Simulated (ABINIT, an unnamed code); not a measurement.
# Quasiparticle gap of Ca3BiN (Pm-3m) in ABINIT

Wanted: ground state, empty states, screening and self-energy for Ca3BiN (Pm-3m).

Method: LDA and many-body steps on it, plane waves, in ABINIT 10.8.3.

## (1) Set-up

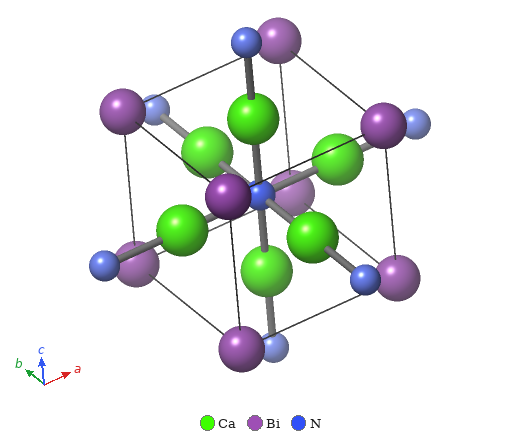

The cell as given, from a free direction (calcium green, bismuth purple, nitrogen blue). Some periodic images of atoms are drawn too.

The cell and positions come from the Crystallography Open Database and are kept as given unless a step says otherwise. Spin-orbit coupling is left out unless a step names it.

## (2) Ground state

This step: ABINIT 10.8.3; DFT, LDA, plane waves, norm-conserving pseudopotentials.

The ground-state density comes first.

run.abi

```
acell 3*1.0 Angstrom
rprim 
  4.888400000000 0.000000000000 0.000000000000
  0.000000000000 4.888400000000 0.000000000000
  0.000000000000 0.000000000000 4.888400000000
ntypat 3
znucl 20 83 7
natom 5
typat 1 1 1 2 3
xred 
  0.000000000000 0.500000000000 0.500000000000
  0.500000000000 0.000000000000 0.500000000000
  0.500000000000 0.500000000000 0.000000000000
  0.000000000000 0.000000000000 0.000000000000
  0.500000000000 0.500000000000 0.500000000000
pp_dirpath "pseudos"
pseudos "Ca.upf, Bi.upf, N.upf"
ecut 36
ngkpt 4 4 4
nshiftk 1
shiftk 0 0 0
kptopt 1
chksymbreak 0
nband 31
occopt 1
tolvrs 1e-10
nstep 60
prtwf 0
optforces 0
optstress 0
indata_prefix "in"
outdata_prefix "out"
tmpdata_prefix "tmp"
```

On the command line:

```
> OMP_NUM_THREADS=1 mpirun -n 4 abinit run.abi > log
```

Numbers of over 12 decimals in the logs are rounded to 6 here.

The log of the run:

```text
.Version 10.8.3 of ABINIT. v10.8.2 released Aug 2026.

 Symmetries : space group Pm -3 m (#221); Bravais cP (primitive cubic)
================================================================================
 Values of the parameters that define the memory need of the present run
     intxc =       0    ionmov =       0      iscf =       7    lmnmax =       6
     lnmax =       6     mgfft =      50  mpssoang =       3    mqgrid =    3001
     natom =       5  nloc_mem =       1    nspden =       1   nspinor =       1
    nsppol =       1      nsym =      48    n1xccc =    2501    ntypat =       3
    occopt =       1   xclevel =       1
-    mband =          31        mffmem =           1         mkmem =           3
       mpw =        8174          nfft =      125000          nkpt =          10
================================================================================
  Rough estimation (10% accuracy) of disk space for files :
================================================================================

--------------------------------------------------------------------------------
------------- Echo of variables that govern the present computation ------------
--------------------------------------------------------------------------------
 -outvars: echo values of preprocessed input variables --------
            acell      1.8897261259E+00  1.8897261259E+00  1.8897261259E+00 Bohr

      chksymbreak           0
             ecut      3.60000000E+01 Hartree
-          fftalg         312

              ixc       -1012
              kpt      0.00000000E+00  0.00000000E+00  0.00000000E+00
                       2.50000000E-01  0.00000000E+00  0.00000000E+00
                       5.00000000E-01  0.00000000E+00  0.00000000E+00
                       2.50000000E-01  2.50000000E-01  0.00000000E+00
                       5.00000000E-01  2.50000000E-01  0.00000000E+00
                       5.00000000E-01  5.00000000E-01  0.00000000E+00
                       2.50000000E-01  2.50000000E-01  2.50000000E-01
                       5.00000000E-01  2.50000000E-01  2.50000000E-01
                       5.00000000E-01  5.00000000E-01  2.50000000E-01
                       5.00000000E-01  5.00000000E-01  5.00000000E-01
         kptrlatt        4    0    0      0    4    0      0    0    4
          kptrlen      3.69509488E+01
P           mkmem           3
            natom           5
            nband          31
            ngfft          50      50      50
             nkpt          10
            nstep          60
             nsym          48
           ntypat           3
              occ      2.000000  2.000000  2.000000  2.000000  2.000000  2.000000
                       2.000000  2.000000  2.000000  2.000000  2.000000  2.000000
                       2.000000  2.000000  2.000000  2.000000  2.000000  2.000000
                       2.000000  2.000000  2.000000  2.000000  2.000000  2.000000
                       2.000000  0.000000  0.000000  0.000000  0.000000  0.000000
                       0.000000
        optforces           0
        optstress           0
            prtwf           0
            rprim      4.8884000000E+00  0.0000000000E+00  0.0000000000E+00
                       0.0000000000E+00  4.8884000000E+00  0.0000000000E+00
[...]
spgroup         221

           tolvrs      1.00000000E-10

             xred      0.0000000000E+00  5.0000000000E-01  5.0000000000E-01
[...]
znucl       20.00000   83.00000    7.00000

================================================================================

 chkinp: Checking input parameters for consistency.

================================================================================
== DATASET  1 ==================================================================
-   mpi_nproc: 4, omp_nthreads: 1 (-1 if OMP is not activated)

--- !DatasetInfo
iteration_state: {dtset: 1, }
dimensions: {natom: 5, nkpt: 10, mband: 31, nsppol: 1, nspinor: 1, nspden: 1, mpw: 8174, }
cutoff_energies: {ecut:  36.0, pawecutdg:  -1.0, }
electrons: {nelect:   5.00000000E+01, charge:   0.00000000E+00, occopt:   1.00000000E+00, tsmear:   1.00000000E-02, }

 Real(R)+Recip(G) space primitive vectors, cartesian coordinates (Bohr,Bohr^-1):
 R(1)=  9.2377372  0.0000000  0.0000000  G(1)=  0.1082516  0.0000000  0.0000000
 R(2)=  0.0000000  9.2377372  0.0000000  G(2)=  0.0000000  0.1082516  0.0000000
 R(3)=  0.0000000  0.0000000  9.2377372  G(3)=  0.0000000  0.0000000  0.1082516
 Unit cell volume ucvol=  7.8830959E+02 bohr^3
 Angles (23,13,12)=  9.00000000E+01  9.00000000E+01  9.00000000E+01 degrees

 getcut: wavevector=  0.0000  0.0000  0.0000  ngfft=  50  50  50
         ecut(hartree)=     36.000   => boxcut(ratio)=   2.00396

--- Pseudopotential description ------------------------------------------------
- Ca Generated using ONCVPSP code by D. R. Hamann
- 20.00000  10.00000  180309                  znucl, zion, pspdat
12 -1012 2 -1 1724                            pspcod,pspxc,lmax,lloc,mmax
     nproj     2     2     2
  pspatm : epsatm=   12.51424511
         --- l  ekb(1:nproj) -->
[...]
pspatm: atomic psp has been read  and splines computed

- Bi Generated using ONCVPSP code by D. R. Hamann
- 83.00000  15.00000  180309                  znucl, zion, pspdat
12 -1012 2 -1 1454                            pspcod,pspxc,lmax,lloc,mmax
     nproj     2     2     2
  pspatm : epsatm=   42.70767148
         --- l  ekb(1:nproj) -->
[...]
pspatm: atomic psp has been read  and splines computed

- N Generated using ONCVPSP code by D. R. Hamann
-  7.00000   5.00000  180309                  znucl, zion, pspdat
12 -1012 1 -1 1058                            pspcod,pspxc,lmax,lloc,mmax
     nproj     2     2     0
  pspatm : epsatm=    5.30777321
         --- l  ekb(1:nproj) -->
[...]
pspatm: atomic psp has been read  and splines computed

   4.27790900E+03                                ecore*ucvol(ha*bohr**3)
--------------------------------------------------------------------------------

_setup2: Arith. and geom. avg. npw (full set) are    8140.922    8140.890

================================================================================

--- !BeginCycle
iteration_state: {dtset: 1, }
solver: {iscf: 7, nstep: 60, nline: 4, wfoptalg: 0, }
tolerances: {tolvrs: 1.00E-10, }

     iter   Etot(hartree)      deltaE(h)  residm     vres2
 ETOT  1  -207.97974629630    -2.080E+02 1.171E-01 2.237E+03
 ETOT  2  -207.68283623932     2.969E-01 2.373E-02 3.194E+03
 ETOT  3  -208.47955212491    -7.967E-01 1.443E-02 2.738E+02
 ETOT  4  -208.52199544251    -4.244E-02 3.475E-03 2.429E+00
 ETOT  5  -208.52261818984    -6.227E-04 2.934E-03 7.058E-01
 ETOT  6  -208.52271090657    -9.272E-05 6.640E-04 1.891E-02
 ETOT  7  -208.52271237053    -1.464E-06 5.770E-04 3.912E-02
 ETOT  8  -208.52271906884    -6.698E-06 2.419E-04 2.214E-04
 ETOT  9  -208.52271911371    -4.487E-08 2.088E-04 2.462E-05
 ETOT 10  -208.52271912079    -7.082E-09 1.599E-04 8.062E-06
 ETOT 11  -208.52271912230    -1.512E-09 1.335E-04 2.799E-07
 ETOT 12  -208.52271912238    -7.429E-11 1.025E-04 2.430E-09
 ETOT 13  -208.52271912239    -8.185E-12 8.405E-05 5.136E-09
 ETOT 14  -208.52271912238     1.020E-11 6.160E-05 2.592E-11

 At SCF step   14       vres2   =  2.59E-11 < tolvrs=  1.00E-10 =>converged.

--- !ResultsGS
iteration_state: {dtset: 1, }
comment   : Summary of ground state results
lattice_vectors:
- [  9.2377372,   0.0000000,   0.0000000, ]
- [  0.0000000,   9.2377372,   0.0000000, ]
- [  0.0000000,   0.0000000,   9.2377372, ]
lattice_lengths: [   9.23774,    9.23774,    9.23774, ]
lattice_angles: [ 90.000,  90.000,  90.000, ] # degrees, (23, 13, 12)
lattice_volume:   7.8830959E+02
convergence: {deltae:  1.020E-11, res2:  2.592E-11, residm:  6.160E-05, diffor:  0.000E+00, }
etotal    :  -2.08522719E+02
entropy   :   0.00000000E+00
fermie    :   2.21229740E-01
cartesian_stress_tensor: null
pressure_GPa: null
xred      :
- [  0.0000E+00,   5.0000E-01,   5.0000E-01, Ca]
- [  5.0000E-01,   0.0000E+00,   5.0000E-01, Ca]
- [  5.0000E-01,   5.0000E-01,   0.0000E+00, Ca]
- [  0.0000E+00,   0.0000E+00,   0.0000E+00, Bi]
- [  5.0000E-01,   5.0000E-01,   5.0000E-01,  N]
cartesian_forces: null
force_length_stats: {min: null, max: null, mean: null, }

 Integrated electronic density in atomic spheres:
 ------------------------------------------------
 Atom  Sphere_radius  Integrated_density
[...]
================================================================================

 ----iterations are completed or convergence reached----

 Mean square residual over all n,k,spin=   31.347E-08; max=  61.595E-06
 reduced coordinates (array xred) for    5 atoms
       0.000000000000      0.500000000000      0.500000000000
       0.500000000000      0.000000000000      0.500000000000
       0.500000000000      0.500000000000      0.000000000000
       0.000000000000      0.000000000000      0.000000000000
       0.500000000000      0.500000000000      0.500000000000
 rms dE/dt=  0.0000E+00; max dE/dt=  0.0000E+00; dE/dt below (all hartree)
    1       0.000000000000      0.000000000000      0.000000000000
    2       0.000000000000      0.000000000000      0.000000000000
    3       0.000000000000      0.000000000000      0.000000000000
    4       0.000000000000      0.000000000000      0.000000000000
    5       0.000000000000      0.000000000000      0.000000000000

 cartesian coordinates (angstrom) at end:
    1      0.000000     2.444200     2.444200
    2      2.444200     0.000000     2.444200
    3      2.444200     2.444200     0.000000
    4      0.000000     0.000000     0.000000
    5      2.444200     2.444200     2.444200
 length scales=  1.889726125908  1.889726125908  1.889726125908 bohr
              =  1.000000000000  1.000000000000  1.000000000000 angstroms
 prteigrs : about to open file out_EIG
 Fermi (or HOMO) energy (hartree) =   0.22123   Average Vxc (hartree)=  -0.37232
 Eigenvalues (hartree) for nkpt=  10  k points:
 kpt#   1, nband= 31, wtk=  0.01563, kpt=  0.0000  0.0000  0.0000 (reduced coord)
  -1.25468   -1.25186   -1.25186   -0.58277   -0.58277   -0.58277   -0.58261   -0.58261
  -0.57298   -0.57298   -0.57298   -0.56742   -0.56742   -0.56742   -0.55682   -0.55682
  -0.55682   -0.22472   -0.16591    0.16579    0.16579    0.16579    0.22123    0.22123
   0.22123    0.23361    0.23361    0.25325    0.27362    0.27362    0.27362
 prteigrs : prtvol=0 or 1, do not print more k-points.

--- !EnergyTerms
iteration_state     : {dtset: 1, }
comment             : Components of total free energy in Hartree
kinetic             :  8.58302815649534E+01
hartree             :  4.21583574776245E+01
xc                  : -4.63323769962374E+01
Ewald energy        : -1.39826774879805E+02
psp_core            :  5.42668650923889E+00
local_psp           : -1.49170060732040E+02
non_local_psp       : -6.60883206610997E+00
total_energy        : -2.08522719122376E+02
total_energy_eV     : -5.67419225110117E+03
band_energy         : -2.24529052367506E+01

== END DATASET(S) ==============================================================
================================================================================

 -outvars: echo values of variables after computation  --------
           etotal     -2.0852271912E+02
            nband          31
             nkpt          10
          spgroup         221
 [... the other variables as echoed above ...]

 Calculation completed.
```

Run time: 40 s. Hardware: 4 MPI ranks of Arm Neoverse V1, shared host; peak memory 0.42 GiB.

Numbers from this step:

```yaml
total_energy: -5674.1923 eV
gap: 0.3369 eV
k_of_the_valence_top: 0, 0, 0
k_of_the_conduction_bottom: 0, 0, 0
least_direct_gap: 0.3369 eV
```

The gap is direct, at Γ.

(Part 1 of 3 ends here.)

[Paths, hosts, dates, memory and timing lines, banners, echoed tables and standing remarks are left out of the program output.]

[Logs are printed without paths, hosts, clocks, repeated set-up lines and the standing remarks that a program may print on its own settings, such as how far it seeks lower states.]

[Runs of the session that timed out or met a known fault of the program may be left out.]

[Hosts, paths, dates, database ids (printed as entryN), source tags and the programs' standing remarks are cut or masked in the printed files.]

[G0W0 gaps are taken among the corrected bands and points alone; a level outside them can change the order at an edge.]

[Where the unnamed code stands beside ABINIT at settings called matched, ABINIT's density can come from a denser mesh and the files from another edition; pairs whose starting gaps differed by over 0.03 eV were left out, so agreement reads better than it is.]
